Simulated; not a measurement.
# TaRu: properties of a relaxed candidate, part 2 of 3

This session takes a relaxed cell of TaRu and sets out to compute bands, density of states and charges, tighten the relaxation, test it by its phonons and get its elastic tensor.

DFT PBE, scalar-relativistic, plane waves, PAW. Earlier steps stand in the parts before.

## 6. Phonons at the zone centre

input.yaml reads:

```yaml
crystal:
  lattice:
    - [2.1643792777, -2.1643697889, 0.0]
    - [2.1643792777, 2.1643697889, 0.0]
    - [0.0, 0.0, 3.4174229308]
  atoms:
    - { symbol: Ta, position: [0.5, 0.5, 0.5] }
    - { symbol: Ru, position: [0.0, 0.0, 0.0] }
basis:
  ecutwfc: 420
kpoints:
  mp_grid: { grid: [20, 20, 14] }
hamiltonian:
  xc: pbe
scf:
  occupations: { method: fermi_dirac, width: 0.15 }
output:
  eigenvalues: true
phonons:
  method: dfpt
  eigenvectors: true
```

Command:

```
> dft run input.yaml --threads 1 --pin off --max-ram 2560MiB --backend cpu --events-out ev --progress --plain --runs-dir out
```

Output (excerpt; [...] marks lines left out):

```text
Warning: crystal.lattice, of which some number shows no typed digit to judge by, misses the space group found at crystal.symmetry.tolerance 1.0e-5 by more than rounding, which is why this is a warning: the operation that it misses by the most changes a squared length by the fraction [...]
Warning: RAYON_NUM_THREADS=1 ignored (pool sized by the plan → 1); use --threads N
[...]
--- Phonons (Γ-DFPT): 4 representative perturbations + reference, on 888 of 5600 k-points (Σ response iterations 13) ---
  k mesh reduced under 8 symmetry operations, with k and −k counted as one. Each operation leaves every solved displacement unchanged or reverses it
  ASR residual: 2.719e-3 → 0.000e0 eV/Å²; symmetrization residual: 5.195e-6 eV/Å²
  ASR residual per site (eV/Å²): 1.72e-3 2.72e-3
  Γ frequencies (cm⁻¹): 0.00 0.00 0.00 143.89 145.29 145.29
  non-analytic LO–TO correction: not included (Born effective charges unavailable; polar crystals: no LO–TO splitting at Γ)
```

Run time: 3.8 min. Hardware: 1 thread of Intel Xeon at 2.70GHz, shared host; peak memory 1.6 GiB.

The optical modes at Γ, the three translations left out (i: imaginary):

| cm⁻¹ | THz | modes |
| --- | --- | --- |
| 144 | 4.31 | 1 |
| 145 | 4.36 | 2 |

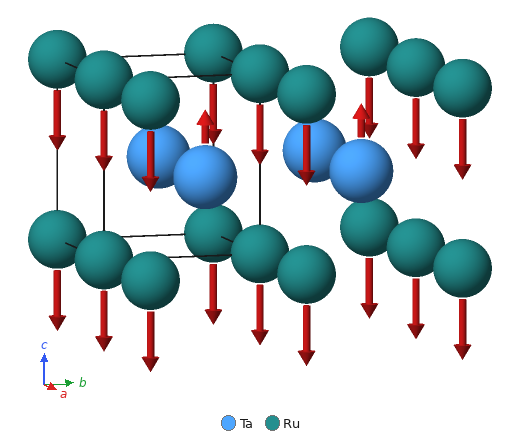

Displacements in the lowest optical mode (144 cm⁻¹), as red arrows in proportion to each atom's move.

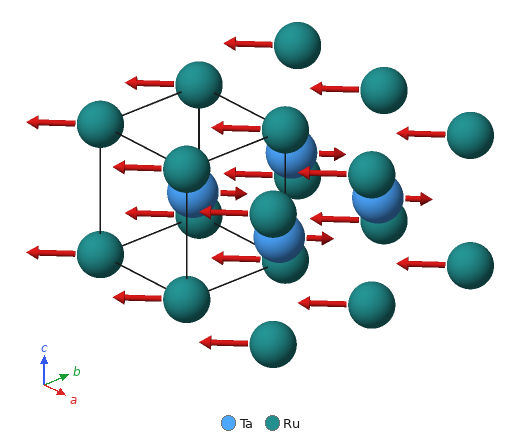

Displacements in the highest mode (145 cm⁻¹), as red arrows in proportion to each atom's move. It is one member of a degenerate level, so its direction within the level is arbitrary.

(Part 2 of 3 ends here.)
